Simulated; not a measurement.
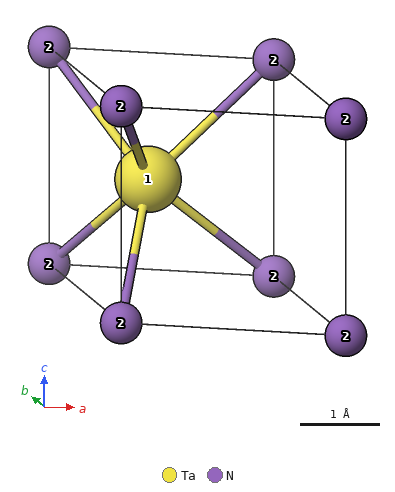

The structure (ball-and-stick view of the cell of the calculation, set on other vectors, seen at an oblique angle; atoms are numbered from 1 in the order of the input). Near neighbours in the crystal (not all of them lie inside the picture): Ta has 6 N at 2.22 Å and 8 Ta at 2.87 to 2.92 Å; N has 6 Ta at 2.22 Å.

## Run report: TaN, single-point calculation

System: TaN (P-6m2, 2 atoms in the cell).
Method: DFT, PBEsol, paw_fr, spin-orbit coupling.

The structure derives from an entry of the Crystallography Open Database. Figures and captions count atoms from 1; the log counts them from 0 in places.

Input:
```yaml
crystal:
  lattice:
    - [2.8707276426, 0.0, 0.0]
    - [0.0, 2.9239890447, 0.0]
    - [0.0, -1.4619945224, 2.5322487931]
  atoms:
    - { symbol: Ta, position: [0.5, 0.6666666667, 0.3333333333] }
    - { symbol: "N", position: [0.0, 0.0, 0.0] }
basis:
  ecutwfc: 420
  ecutrho_ratio: 8
kpoints:
  mp_grid: { grid: [12, 12, 14] }
hamiltonian:
  xc: pbesol
  pseudopotentials: { kind: paw_fr }
scf:
  occupations: { method: gaussian, width: 0.1 }
output:
  forces: true
  eigenvalues: true
  stress: true
magnetization:
  noncollinear: true
  spin_orbit: true
```

Machine: 1 thread of Intel Xeon @ 2.90GHz (Ice Lake), 32 GiB of memory available, shared host.

Run as:
```bash
dft run input.yaml --threads 1 --pin off --max-ram 2560MiB --backend cpu --events-out ev --progress --plain --runs-dir out
```

Output:
```
Warning: crystal.symmetry: narrowed to the stabiliser of the k-point mesh — unitary ops 12 → 2, anti-unitary 12 → 2; excluded 20 operations that carry a point of the 12×12×14 mesh (shift [0, 0, 0]) off the mesh (the run samples exactly the mesh kpoints.mp_grid names, as under crystal.symmetry.detect: false, and its converged state has the mesh's symmetry, not the crystal's; ε∞, the Born charges and the force constants of a linear response (`dielectric:` by the response, `phonons.method: dfpt`) are averaged over those of the crystal's operations that the state keeps within a tolerance, where `mesh_tensors`, `unaveraged_element` or `gamma_mean_max_change_ev_ang2` stands beside them; a row that `dielectric.field_direction` solves alone is averaged likewise, with nothing beside; a Γ-centred mesh of equal divisions is mapped onto itself by every operation and keeps the whole group, as does a half-shifted one under kpoints.further_shifts: images)
Engine: dft, x86_64-unknown-linux-gnu
Pseudopotentials: kind: paw_fr
Pseudopotential: Ta, paw_fr, valence charge 13, recommended cutoff 420 eV (normal), Ta.paw#standard-fr
Pseudopotential: N, paw_fr, valence charge 5, recommended cutoff 420 eV (normal), N.paw#standard-fr
Functional definition: PBEsol
  exchange = pbesol_x
  correlation = pbesol_c
non-collinear run that drives no moment, with spin-orbit: no starting moment large enough to seed its density (crystal.atoms[].spin), no starting occupations that ask for one, no magnetisation constraint and no magnetic field, so the semilocal B_xc is pinned to zero
Crystal: 2 atoms, lattice volume = 21.256 Å³
Basis set: ecut = 420 eV, 405 PW (Γ), exchange–correlation on 60×60×60 points (8 copies of the dense FFT grid, shifted against one another)
Bands: 26, of which v1, the nominal top of the filled ones, is band 18 counted from 1 (17 counted from 0)
Symmetry: 2 space group operations + 2 with time reversal
k-points: 602 of 2016 (time reversal used)
Projection manifold: j_resolved (fully-relativistic pseudo-atomic orbitals)
Non-local potential: Ta, projectors of the file, l = 0: 3, l = 1: 4, l = 2: 4, l = 3: 2
Non-local potential: N, projectors of the file, l = 0: 2, l = 1: 4, l = 2: 2
PAW form: soft (Blöchl's): semilocal exchange-correlation on the pseudo side does not see the compensation charge
PAW frozen core: Ta, regenerated for the run's functional, and the local potential with it (the file was generated under x = pbe(κ = 0.804, μ = 0.2195149727645171), c = pbe(β = 0.06672455060314922))
PAW frozen core: N, regenerated for the run's functional, and the local potential with it (the file was generated under x = pbe(κ = 0.804, μ = 0.2195149727645171), c = pbe(β = 0.06672455060314922))
PAW one-centre angular grid: Ta, 590 points (default); XC on 64 Gauss nodes
PAW one-centre angular grid: N, 110 points (default); XC on 64 Gauss nodes
Initial density: superposition of atomic densities (chi_scale 0.1, normalization cell, long waves kept (reshape's long-wave potential 0.00 eV rms))
Initial wavefunctions: pseudopotential atomic-orbital guess
Functional: x = pbesol(κ = 0.804, μ = 0.12345679012345678), c = pbesol(β = 0.046)
SCF iter   1: F=—  HF=-10209.749460 eV  |F-HF|=—  |Δ(HF+E_count)|=         —  Δρ=4.90e-2  dr2=2.70e-1  dr2_m=0.00e0 (ungated)  ethr=3.10e-3  |M|=0.00e0 ∫|m|=0.00e0 μB  |m|>n=0.0e0 m-floor=0.0e0 τ_xc=0.0e0  β_m=0.30  ⟨swp⟩=6.1  Hψ=79954  notcnv=0
preconditioner: auto → none  [insulator: Δε(μ)=0.188 eV  Ē_g=11.300 eV  σ=0.100 eV  W_gap=0.72  n_scr=8 (ndim 8)  ℏωp=25.5 eV  f_vac=0.000  D(μ)=0.05/eV (n_scr^D=0)  ε∞_Penn≈6.1]
SCF iter   2: F=—  HF=-10209.738889 eV  |F-HF|=—  |Δ(HF+E_count)|=   1.06e-2  Δρ=3.42e-2  dr2=1.10e-1  dr2_m=0.00e0 (ungated)  ethr=1.50e-3  |M|=0.00e0 ∫|m|=0.00e0 μB  |m|>n=0.0e0 m-floor=0.0e0 τ_xc=0.0e0  β_m=0.55  ⟨swp⟩=1.1  Hψ=20595  notcnv=0  defer=543
SCF iter   3: F=—  HF=-10209.763385 eV  |F-HF|=—  |Δ(HF+E_count)|=   2.45e-2  Δρ=1.51e-2  dr2=5.48e-2  dr2_m=0.00e0 (ungated)  ethr=6.14e-4  |M|=0.00e0 ∫|m|=0.00e0 μB  |m|>n=0.0e0 m-floor=0.0e0 τ_xc=0.0e0  β_m=0.45  ⟨swp⟩=2.0  Hψ=22050  notcnv=0  defer=1689
SCF iter   4: F=—  HF=-10209.751188 eV  |F-HF|=—  |Δ(HF+E_count)|=   1.22e-2  Δρ=2.04e-3  dr2=6.63e-4  dr2_m=0.00e0 (ungated)  ethr=3.05e-4  |M|=0.00e0 ∫|m|=0.00e0 μB  |m|>n=0.0e0 m-floor=0.0e0 τ_xc=0.0e0  β_m=0.56  ⟨swp⟩=2.4  Hψ=25419  notcnv=0  defer=1705
SCF iter   5: F=—  HF=-10209.751065 eV  |F-HF|=—  |Δ(HF+E_count)|=   1.22e-4  Δρ=1.91e-4  dr2=3.71e-6  dr2_m=0.00e0 (ungated)  ethr=3.68e-6  |M|=0.00e0 ∫|m|=0.00e0 μB  |m|>n=0.0e0 m-floor=0.0e0 τ_xc=0.0e0  β_m=0.60  ⟨swp⟩=2.2  Hψ=21024  notcnv=0  defer=1718
SCF iter   6: F=—  HF=-10209.751067 eV  |F-HF|=—  |Δ(HF+E_count)|=   2.29e-6  Δρ=7.13e-5  dr2=2.66e-7  dr2_m=0.00e0 (ungated)  ethr=2.06e-8  |M|=0.00e0 ∫|m|=0.00e0 μB  |m|>n=0.0e0 m-floor=0.0e0 τ_xc=0.0e0  β_m=0.77  ⟨swp⟩=2.0  Hψ=22680  notcnv=0  defer=1732
SCF iter   7: F=-10209.751068 eV  HF=-10209.751068 eV  |F-HF|=7.17e-9  |Δ(HF+E_count)|=   7.01e-8  Δρ=7.57e-6  dr2=9.46e-9  dr2_m=0.00e0 (ungated)  ethr=5.56e-10  |M|=0.00e0 ∫|m|=0.00e0 μB  |m|>n=0.0e0 m-floor=0.0e0 τ_xc=0.0e0  ⟨swp⟩=9.0  Hψ=68450  notcnv=0
SCF 1 converged in 7 iterations: F = -10209.751068 eV  dr2 = 9.46e-9
  greatest PAW one-centre occupation: 1.000 electrons in one spin orbital (limit 2), on the Ta atom at site 0 (counted from 0), in its partial waves of l = 0
SCF converged after 7 iterations
Magnetization: |M| = 0.0000 μB,  M = (+0.0000, +0.0000, +0.0000) μB
Absolute magnetization: 0.0000 μB (∫|m|)
  site 0: m = (+0.0000, +0.0000, +0.0000) μB, |m| = 0.0000 μB  (R = 0.91 Å)
  site 1: m = (+0.0000, +0.0000, +0.0000) μB, |m| = 0.0000 μB  (R = 0.91 Å)
Free energy (F): -10209.751068 eV
Harris-Foulkes:  -10209.751068 eV  (|F-HF|=7.17e-9)
Internal energy: -10209.750822 eV  (E = F + TS)
E sigma→0 (E₀):  -10209.750945 eV
Entropy (-TS):   -0.000246 eV (-0.123 meV/atom)
Fermi energy:    20.500885 eV
--- Per-component energies (eV) ---
  E_band       = -51.785072
  E_kinetic    = 499.793008
  E_local      = -595.599959  (includes V_loc(G=0)·N_el)
  E_nonlocal   = 59.341620
  E_hartree    = 200.617265
  E_xc         = -277.901323
  E_vxc        = -281.859986  (∫ρ·V_xc dr)
  E_paw        = -8414.468858  (= ΣΔE_a)
  E_vpaw       = -134.692319  (= ΣTr[D̂ρ^β])
  E_aug_tail   = -0.000003  (compensation charges beyond the density's cutoff)
  E_ewald      = -1681.779046
  E_core_change = 0.246475  (= ΣΔE_core)
  E_smearing   = -0.000246  (= −TS)
  E_closure    = 0.000000  (closes the sum)
  Σ components = -10209.751068   (vs F -10209.751068, Δ=0.00e0)
--- Forces (eV/Å), atoms counted from 1 ---
  atom   1  Ta     0.00000000     0.00015033     0.00035127
  atom   2  N      0.00000000    -0.00015087    -0.00035334
  max |Σ_I F_I| component: 2.07e-6 eV/Å
--- Stress (GPa, compression-positive) ---
       -0.499793      -0.000000      -0.000000
       -0.000000      -0.343201      -0.013076
       -0.000000      -0.013076      -0.341421
  P = ⅓ Tr σ = -0.3948 GPa (-3.948 kbar)
--- Band table (eV; the first three rows and the last of 602) ---
  k-point 0: bands = ["-47.8141", "-47.8141", "-20.5021", "-20.5021", "-11.7425", "-11.7425", "-11.5363", "-11.5363", "2.5687", "2.5687", "15.7014", "15.7014", "15.8086", "15.8086", "16.1046", "16.1046", "17.4324", "17.4324", "22.6949", "22.6949", "23.8101", "23.8101", "24.1959", "24.1959", "24.3076", "24.3076"]
  k-point 1: bands = ["-47.8100", "-47.8100", "-20.5140", "-20.5140", "-11.7534", "-11.7534", "-11.5800", "-11.5800", "2.6786", "2.6786", "15.4150", "15.4150", "15.8430", "15.8430", "16.2688", "16.2688", "17.2757", "17.2757", "23.0847", "23.0847", "23.6830", "23.6830", "24.1197", "24.1197", "24.3379", "24.3379"]
  k-point 2: bands = ["-47.7985", "-47.7985", "-20.5475", "-20.5475", "-11.8149", "-11.8149", "-11.6676", "-11.6676", "2.9878", "2.9878", "14.6906", "14.6906", "16.0614", "16.0614", "16.6376", "16.6376", "16.8762", "16.8762", "23.1585", "23.1585", "24.0330", "24.0331", "24.1331", "24.1332", "24.3270", "24.3270"]
  k-point 601: bands = ["-47.6789", "-47.6789", "-20.8708", "-20.8708", "-12.6702", "-12.6702", "-12.0188", "-12.0188", "4.5786", "4.5786", "12.9301", "12.9301", "14.1240", "14.1240", "14.6122", "14.6122", "20.0238", "20.0238", "24.5714", "24.5714", "25.8883", "25.8883", "26.6194", "26.6194", "27.7073", "27.7073"]
```

Summary:

```csv
quantity,value
outcome,converged
space group (tolerance 0.01 Å),P-6m2 (187)
electrons treated,18
free energy,−10209.7511 eV
Fermi energy,20.501 eV
gap on the k-point mesh,none (metallic)
net moment of the cell,0.00 μB
integrated absolute moment,0.00 μB
pressure,−0.39 GPa
largest force (length of the vector),under 0.001 eV/Å
wall time,46 s
peak memory,0.94 GiB
```

Settings chosen away from the usual ones: basis.ecutrho_ratio set to 8; hamiltonian.pseudopotentials set to {"kind": "paw_fr"}; magnetization set to {"noncollinear": true, "spin_orbit": true}. These settings are looser than, or depart from, a standard set-up, so the numbers are not reference values for this system. Warnings of the run: the k-point mesh lowers the symmetry that the run can use.
